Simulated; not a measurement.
# Magnetic order in a calculation of Ni₃P₂O₈

Ni₃P₂O₈ in the monoclinic space group P2₁/c. Collinear spins, PBEsol+U. Red arrows stand for moments up, blue ones for moments down; the arrows' direction in space is only a way to draw them. Other atoms are drawn small. Thin lines mark a cell that repeats in the calculation.

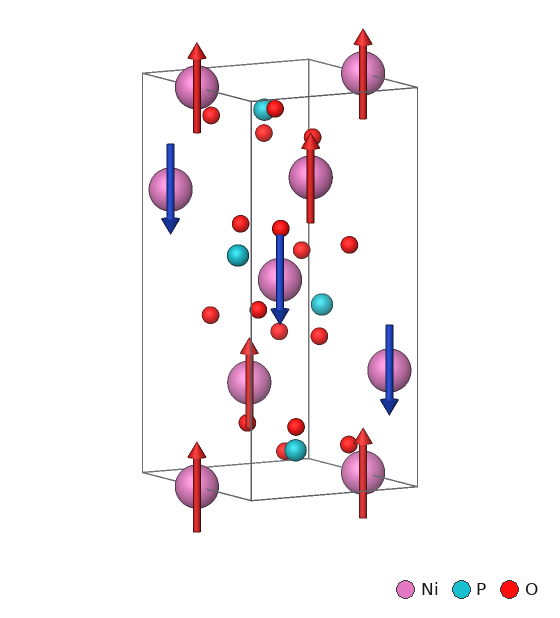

The Ni atoms carry 1.69 μB each, as the program attributes them to the atoms. Counted once each, as many moments point up as down, so the order is antiferromagnetic; the picture shows some atoms more than once. One run doesn't tell whether another order has a lower energy.

The run (SCF, PBEsol+U, spin-polarised, Ni3P2O8, 26 atoms, k-mesh 6×8×4, cutoff 420 eV) took 14 s on 1 × NVIDIA GB200 (shared by up to 2 runs) with 32 threads of Arm Neoverse V2, shared host.
